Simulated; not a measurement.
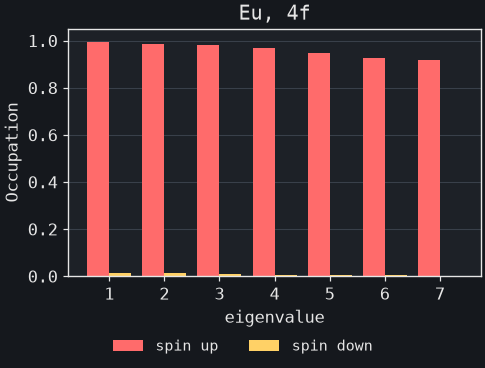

Write a caption with the findings.

Eigenvalues of the local occupation matrix of the f shell (Löwdin-orthogonalised atomic projectors). System: Li₄LaEuSc₂P₄ (alloy), 24 atoms in the cell. Level of theory: DFT PBEsol, scalar-relativistic, plane waves, PAW, spin-polarised, one k point, Γ, Gaussian smearing of 0.05 eV.

Counting eigenvalues over 0.6 as filled, Eu has 7 filled f states (f⁷), 7 up and 0 down; the eigenvalues sum to 6.8.

The run may have settled in a state above the lowest, so this need not be the ground state. The atoms aren't at rest in this cell (largest force 1.4 eV/Å), so the relaxed material can differ. The k mesh is coarse for this system. Spin-orbit coupling is left out, which matters for Eu. Open shells can settle in several states, and this one need not be the lowest.

Cost: the PBEsol single point behind this (24 atoms in its input) took 7.8 s on 8 threads of Intel Xeon Platinum 8259CL (Skylake/Cascade Lake), with a peak memory of 0.84 GiB. The host was shared, so the time is rough. The program was a development build.
